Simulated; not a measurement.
# Phonon branches of Y

Y, hexagonal, space group P6₃/mmc (No. 194); a = 3.658 Å and c = 5.668 Å. Frequencies computed with PBE by linear response on a 6 × 6 × 3 mesh of wavevectors (a plane-wave cutoff of 420 eV and 18 × 18 × 9 k-points), at the computed lattice constants. The density of states beside it is slightly smoothed. Dots mark the points of the path between which the lines are smooth curves.

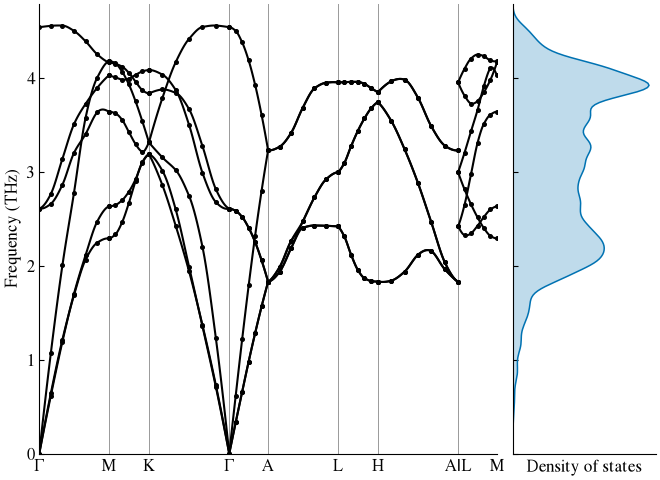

## Exercises

1. Which of the acoustic branches coincide along a line from Γ?
2. What do the slopes of the acoustic branches at Γ tell?
3. What is the highest frequency on the path, in THz and in cm⁻¹?
4. How many atoms does the primitive cell hold, judging by the number of branches?

## Answers

1. Along Γ–A, for example, the two lowest branches coincide: they are the transverse acoustic pair, which reaches 1.83 THz at A.
2. Next to Γ, towards M, the slopes of the three acoustic branches are 2.3, 2.4 and 4.1 km/s; these are the speeds of sound in that direction.
3. 4.56 THz, which is 152 cm⁻¹.
4. Two: there are 6 branches, three for each atom.

Cost of the run (DFPT phonons and electron-phonon coupling, PBE, Y, 2 atoms, k-mesh 18×18×9, cutoff 420 eV, q-mesh 6×6×3, dense mesh 36×36×20): 4.4 min of wall time on 1 × NVIDIA GB200 (shared by up to 2 runs) with 16 threads of Arm Neoverse V2, shared host.
